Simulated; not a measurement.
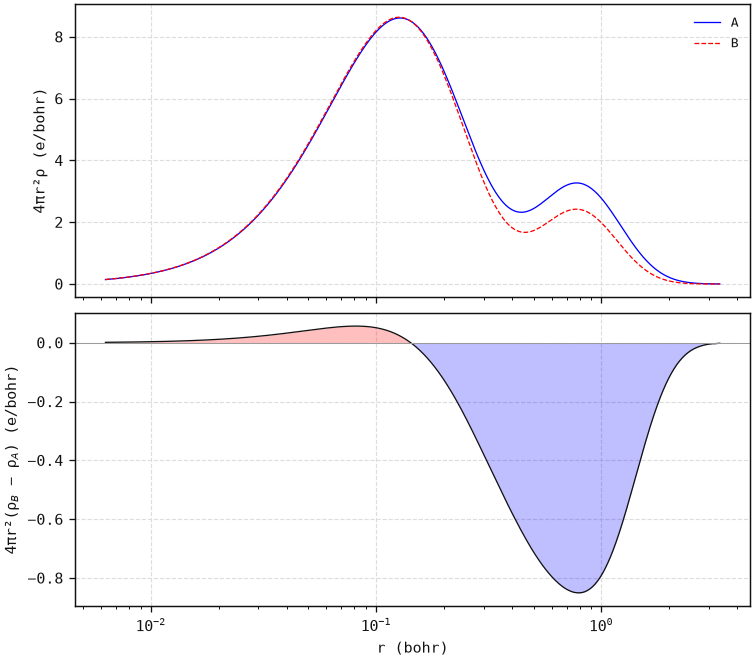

Two charge states of oxygen were computed: O³⁺ in [He] 2s2 2p1; O⁴⁺ in [He] 2s2. Computed with the in-house radial solver: non-relativistic Kohn-Sham, PBE, spin-unpolarised, spherical densities, point nucleus.

The plot shows both radial densities and the radial density of run B less that of run A; on the logarithmic r axis, areas aren't charges.

Question: Which run is A and which is B? Where does the charge move?

Answer: A is O³⁺ in [He] 2s2 2p1; B is O⁴⁺ in [He] 2s2. B holds hardly more charge than A anywhere and 1.0 electrons fewer where it is negative (most at r = 0.79 bohr), a net change of −1. The energy of B less that of A is 76.9 eV.

Time and hardware: of two timed runs behind this, the shorter took 0.02 s of wall time and the longer 0.04 s, on one thread (processor not recorded).
